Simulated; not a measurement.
**Run report: Ca3SbP, single-point calculation**

The run: single-point calculation of Ca3SbP (Pmm2, 5 atoms in the cell). Method and program: DFT PBE, scalar-relativistic, plane waves, PAW, no spin polarisation.

The structure derives from a Materials Project entry. Figures and captions count atoms from 1; the log counts them from 0 in places.

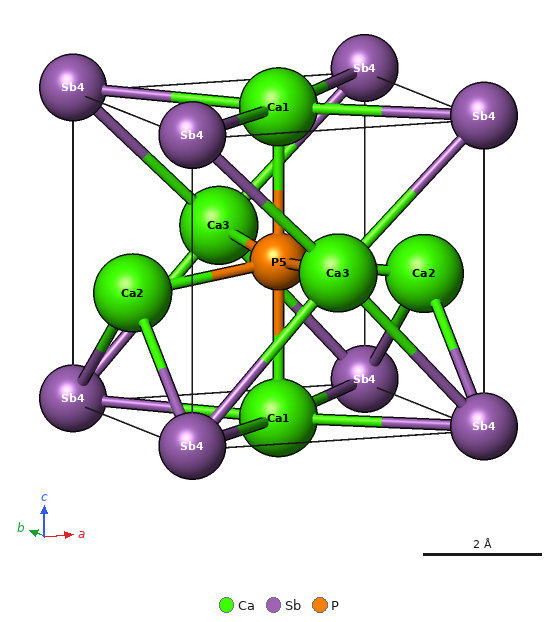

**Figure 1.** The input geometry (ball-and-stick view of the cell of the calculation, set on other vectors, seen slightly off an axis; atoms are numbered from 1 in the order of the input).

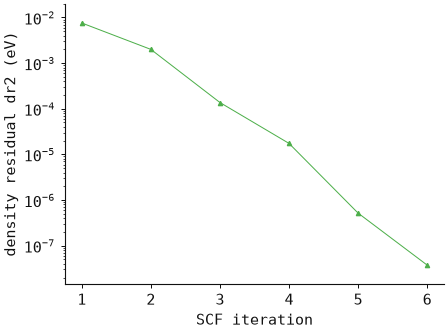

**Figure 2.** Convergence of the self-consistent field: density residual dr2 against the SCF iteration. The residual falls at every step.

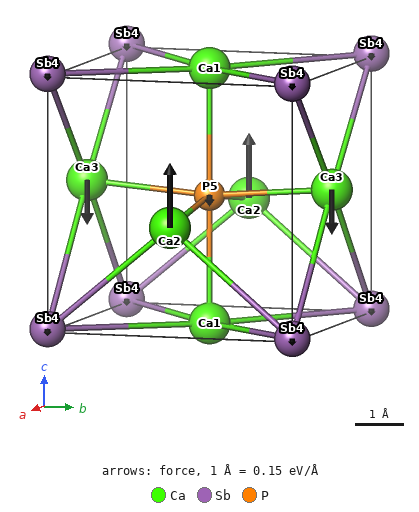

**Figure 3.** Forces on the atoms as black arrows (ball-and-stick view of the cell of the calculation, set on other vectors, seen slightly off an axis; atoms are numbered from 1 in the order of the input); the smallest are left out. The largest act on Ca2 (0.21 eV/Å); Ca3 (0.14 eV/Å). The geometry is not a stationary point of this energy.

The input and output of the run follow.

The input:
```yaml
crystal:
  lattice:
    - [5.38244377, 0.0, 0.0]
    - [0.0, 5.38244377, 0.0]
    - [0.0, 0.0, 5.38244377]
  atoms:
    - { symbol: Ca, position: [-0.0042202018, 0.5, 0.5] }
    - { symbol: Ca, position: [0.4285268892, 0.0, 0.5] }
    - { symbol: Ca, position: [0.5380310522, 0.5, 0.0] }
    - { symbol: Sb, position: [0.0128634764, 0.0, 0.0] }
    - { symbol: P, position: [0.4981652597, 0.5, 0.5] }
basis:
  ecutwfc: 420
kpoints:
  mp_grid: { grid: [6, 6, 6] }
hamiltonian:
  xc: pbe
  pseudopotentials: { kind: paw }
scf:
  occupations: { method: gaussian, width: 0.05 }
output:
  forces: true
  stress: true
  eigenvalues: true
```

Command:
```bash
dft run input.yaml --threads 1 --pin off --max-ram 2048MiB --backend cpu --events-out ev --progress --plain --runs-dir out
```

What the program printed:
```
Engine: dft, aarch64-unknown-linux-gnu
Pseudopotentials: kind: paw
Pseudopotential: Ca, paw, valence charge 10, recommended cutoff 420 eV (normal), Ca.paw
Pseudopotential: Sb, paw, valence charge 15, recommended cutoff 420 eV (normal), Sb.paw
Pseudopotential: P, paw, valence charge 5, recommended cutoff 420 eV (normal), P.paw
Functional definition: PBE
  parameter kappa = 0.804
  parameter beta = 0.06672455060314922
  exchange = pbe_x(kappa = kappa, mu = beta*pi^2/3)
  correlation = pbe_c(beta = beta)
Crystal: 5 atoms, lattice volume = 155.933 Å³
Basis set: ecut = 420 eV, 2969 PW (Γ), exchange–correlation on 72×72×72 points (8 copies of the dense FFT grid, shifted against one another)
Bands: 30, of which v1, the nominal top of the filled ones, is band 25 counted from 1 (24 counted from 0)
Symmetry: 4 space group operations
Space group: Pmm2 (ITA 25), of the structure as read, at distance tolerance 5.4e-5 Å
k-points: 64 of 216 (time reversal used)
Non-local potential: Ca, projectors of the file, l = 0: 3, l = 1: 2, l = 2: 2
Non-local potential: Sb, projectors of the file, l = 0: 2, l = 1: 2, l = 2: 2, l = 3: 2
Non-local potential: P, projectors of the file, l = 0: 2, l = 1: 2, l = 2: 2
PAW form: soft (Blöchl's): semilocal exchange-correlation on the pseudo side does not see the compensation charge
PAW one-centre angular grid: Ca, 110 points (default); XC on 64 Gauss nodes
PAW one-centre angular grid: Sb, 590 points (default); XC on 64 Gauss nodes
PAW one-centre angular grid: P, 110 points (default); XC on 64 Gauss nodes
Initial density: superposition of atomic densities (neutral atoms: chi_scale 0, normalization atom), corrected by the library's trained network
Initial wavefunctions: pseudopotential atomic-orbital guess
Functional: x = pbe(κ = 0.804, μ = 0.2195149727645171), c = pbe(β = 0.06672455060314922)
SCF iter   1: F=—  HF=-12695.722630 eV  |F-HF|=—  |Δ(HF+E_count)|=         —  Δρ=1.32e-3  dr2=7.58e-3  ethr=1.77e-3  ⟨swp⟩=12.3  Hψ=11081  notcnv=0
preconditioner: auto → Resta (q_TF=auto, 2.257 Å⁻¹)  ε∞=5.7  [insulator: Δε(μ)=0.755 eV  Ē_g=5.487 eV  σ=0.050 eV  W_gap=1.00  n_scr=26 (ndim 8)  ℏωp=11.9 eV  f_vac=0.000  D(μ)=0.00/eV (n_scr^D=0)  ε∞_Penn≈5.7]
SCF iter   2: F=—  HF=-12695.721743 eV  |F-HF|=—  |Δ(HF+E_count)|=   8.87e-4  Δρ=7.34e-4  dr2=2.00e-3  ethr=1.52e-5  ⟨swp⟩=2.8  Hψ=3198  notcnv=0  defer=23
SCF iter   3: F=—  HF=-12695.721678 eV  |F-HF|=—  |Δ(HF+E_count)|=   6.53e-5  Δρ=2.36e-4  dr2=1.37e-4  ethr=4.01e-6  ⟨swp⟩=2.0  Hψ=2367  notcnv=0  defer=23
SCF iter   4: F=—  HF=-12695.721695 eV  |F-HF|=—  |Δ(HF+E_count)|=   1.77e-5  Δρ=8.46e-5  dr2=1.74e-5  ethr=2.75e-7  ⟨swp⟩=3.0  Hψ=3699  notcnv=0  defer=23
SCF iter   5: F=—  HF=-12695.721575 eV  |F-HF|=—  |Δ(HF+E_count)|=   1.20e-4  Δρ=1.69e-5  dr2=5.16e-7  ethr=3.47e-8  ⟨swp⟩=2.0  Hψ=3211  notcnv=0  defer=23
SCF iter   6: F=-12695.721576 eV  HF=-12695.721576 eV  |F-HF|=1.07e-8  |Δ(HF+E_count)|=   3.51e-7  Δρ=3.87e-6  dr2=3.74e-8  ethr=2.00e-10  ⟨swp⟩=12.6  Hψ=9402  notcnv=0
SCF 1 converged in 6 iterations: F = -12695.721576 eV  dr2 = 3.74e-8
  greatest PAW one-centre occupation: 0.995 electrons in one spin orbital (limit 2), on the Ca atom at site 1 (counted from 0), in its partial waves of l = 0
SCF converged after 6 iterations
Free energy (F): -12695.721576 eV
Harris-Foulkes:  -12695.721576 eV  (|F-HF|=1.07e-8)
Internal energy: -12695.721576 eV  (E = F + TS)
E sigma→0 (E₀):  -12695.721576 eV
Fermi energy:    6.744396 eV
--- Per-component energies (eV) ---
  E_band       = -658.353710
  E_kinetic    = 1111.743723
  E_local      = -4241.444747  (includes V_loc(G=0)·N_el)
  E_nonlocal   = 588.191698
  E_hartree    = 1626.299475
  E_xc         = -612.307057
  E_vxc        = -671.440690  (∫ρ·V_xc dr)
  E_paw        = -7721.127595  (= ΣΔE_a)
  E_vpaw       = -698.006199  (= ΣTr[D̂ρ^β])
  E_aug_tail   = -0.000017  (compensation charges beyond the density's cutoff)
  E_ewald      = -3447.077055
  E_smearing   = -0.000000  (= −TS)
  E_closure    = 0.000000  (closes the sum)
  Σ components = -12695.721576   (vs F -12695.721576, Δ=0.00e0)
--- Forces (eV/Å), atoms counted from 1 ---
  atom   1  Ca    -0.00397777     0.00000000     0.00000000
  atom   2  Ca     0.20615578     0.00000000     0.00000000
  atom   3  Ca    -0.14296541     0.00000000     0.00000000
  atom   4  Sb    -0.02252533     0.00000000     0.00000000
  atom   5  P     -0.03658891     0.00000000     0.00000000
  max |Σ_I F_I| component: 9.84e-5 eV/Å
--- Stress (GPa, compression-positive) ---
        0.872045       0.000000       0.000000
        0.000000      -0.450967       0.000000
        0.000000       0.000000      -0.019914
  P = ⅓ Tr σ = 0.1337 GPa (1.337 kbar)
--- Band table (eV; the first three rows and the last of 64) ---
  k-point 0: bands = ["-34.7246", "-34.6951", "-34.6468", "-21.3767", "-21.3762", "-21.3746", "-21.3706", "-21.3677", "-15.8273", "-15.8169", "-15.8063", "-15.7544", "-15.7373", "-15.7096", "-15.6459", "-15.6328", "-15.6043", "-3.3677", "-1.6364", "4.6234", "4.6469", "4.6615", "6.3374", "6.3379", "6.3606", "7.1282", "7.1692", "7.3189", "7.6054", "7.6145"]
  k-point 1: bands = ["-34.7239", "-34.6957", "-34.6469", "-21.3767", "-21.3763", "-21.3746", "-21.3706", "-21.3677", "-15.8249", "-15.8135", "-15.8015", "-15.7545", "-15.7397", "-15.7078", "-15.6526", "-15.6382", "-15.6065", "-3.2921", "-1.6199", "4.3394", "4.6475", "4.6624", "5.4992", "6.0471", "6.1208", "7.3107", "7.4483", "7.7353", "7.9543", "8.0638"]
  k-point 2: bands = ["-34.7224", "-34.6969", "-34.6472", "-21.3767", "-21.3763", "-21.3746", "-21.3706", "-21.3676", "-15.8198", "-15.8067", "-15.7877", "-15.7548", "-15.7474", "-15.7022", "-15.6707", "-15.6475", "-15.6111", "-3.1279", "-1.5944", "3.9085", "4.5082", "4.7063", "4.7708", "5.6555", "5.7458", "7.7011", "7.8561", "7.8870", "8.6613", "8.7163"]
  k-point 63: bands = ["-34.7201", "-34.6975", "-34.6484", "-21.3765", "-21.3763", "-21.3747", "-21.3706", "-21.3675", "-15.8563", "-15.8369", "-15.8354", "-15.7826", "-15.7186", "-15.6889", "-15.6725", "-15.6090", "-15.5762", "-2.4421", "-1.4317", "3.3938", "3.4083", "3.4263", "4.7916", "4.8081", "4.8795", "8.3365", "8.4745", "8.5272", "9.2408", "9.3110"]
```

Results in brief:

- outcome: converged
- space group (tolerance 0.01 Å): Pmm2 (25)
- electrons treated: 50
- free energy: −12695.7216 eV
- Fermi energy: 6.744 eV
- gap on the k-point mesh: 0.77 eV
- pressure: 0.13 GPa
- largest force (length of the vector): 0.206 eV/Å
- hardware: 1 thread of Arm Neoverse N1, 98 GiB of memory available, shared host
- wall time: 52 s
- peak memory: 0.48 GiB
